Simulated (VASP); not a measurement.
## Rhodium: pressure against volume scale, fitted and tested on a withheld row

The database entry behind the starting cell differs from later determinations by our own check (an axis about 0.2 % short against later determinations), so it need not match the best structure at ambient conditions.

System: Rhodium, 1 Rh in the cell, space group Fm-3m. From the study “Rhodium: structure and properties in VASP”.

Method: r2SCAN; plane waves and PAW (Rh_pv) (VASP 6.6.1). Settings shared by all rows: PAW datasets (Rh_pv), PAW release PBE 64, 12×12×12 k-mesh, ENCUT 400 eV, ISMEAR 1, SIGMA 0.2 eV. Spin-orbit coupling is left out; it would split some degenerate bands. All values are for a static lattice at zero temperature.

Computed values, one withheld:

| volume scale | pressure (GPa) |
| --- | --- |
| 0.94 | 20.89 |
| 0.96 | 13.05 |
| 0.98 | 6.14 |
| 1 | ? |
| 1.02 | -5.40 |
| 1.04 | -10.17 |
| 1.06 | -14.37 |

Q: What pressure should the row at volume scale = 1 hold? Fit a suitable law to the other rows.

**Law.** The bulk modulus is B = −dP/d ln V, and it changes with volume, so the pressure is fitted as a parabola in u = ln(V/1). In symbols, P = c0 + c1 u + c2 u², with pressure in GPa.

**Fit.** Least squares on 6 rows gives c0 = 0.0025776, c1 = -290.032 and c2 = 756.809.

| volume scale | u | computed | fit | computed − fit |
| --- | --- | --- | --- | --- |
| 0.94 | -0.061875 | 20.89 | 20.846 | 0.044 |
| 0.96 | -0.040822 | 13.05 | 13.103 | -0.053 |
| 0.98 | -0.020203 | 6.14 | 6.171 | -0.031 |
| 1.02 | 0.019803 | -5.40 | -5.444 | 0.044 |
| 1.04 | 0.039221 | -10.17 | -10.209 | 0.039 |
| 1.06 | 0.058269 | -14.37 | -14.328 | -0.042 |

At V = 1, where u = 0, the slope gives B = −dP/d ln V = 290 GPa. The fit crosses zero pressure at u = 8.9e-6, V = 1.

**Prediction.** At volume scale = 1, u = 0, so the law predicts 0.003 GPa. The computed value is 0.01 GPa, within one unit of its last digit of the prediction. The row lies between fitted rows, so this is an interpolation. The miss is of the size of the rounding of the printed values.

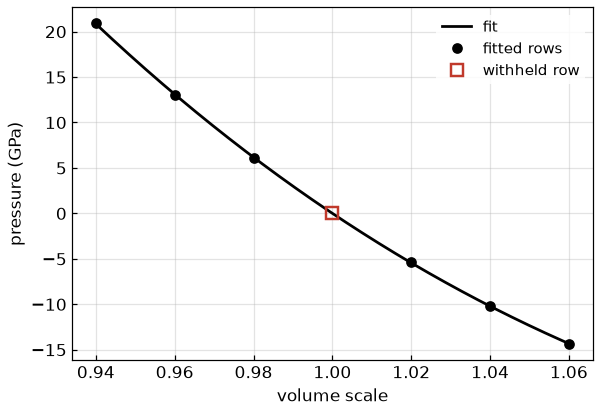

The rows, the fitted law and the withheld row.

Measured cost of this study's runs, whether or not they are used above (VASP, SCF, r2SCAN, Rh, 1 atom, k-mesh 12×12×12, cutoff 400 eV): 7 runs, 9.6 to 12 s each, on 2 MPI ranks of Intel Xeon 6975P-C (Granite Rapids), shared host.

[Hosts, paths, dates, database ids (printed as entryN), source tags and the programs' standing remarks are cut or masked in the printed files.]

[A measured line is paired with the nearest computed mode of its activity, which favours agreement.]

[In band tables of VASP the shares of atoms and orbitals are scaled to a sum of 1 inside the atoms' spheres.]
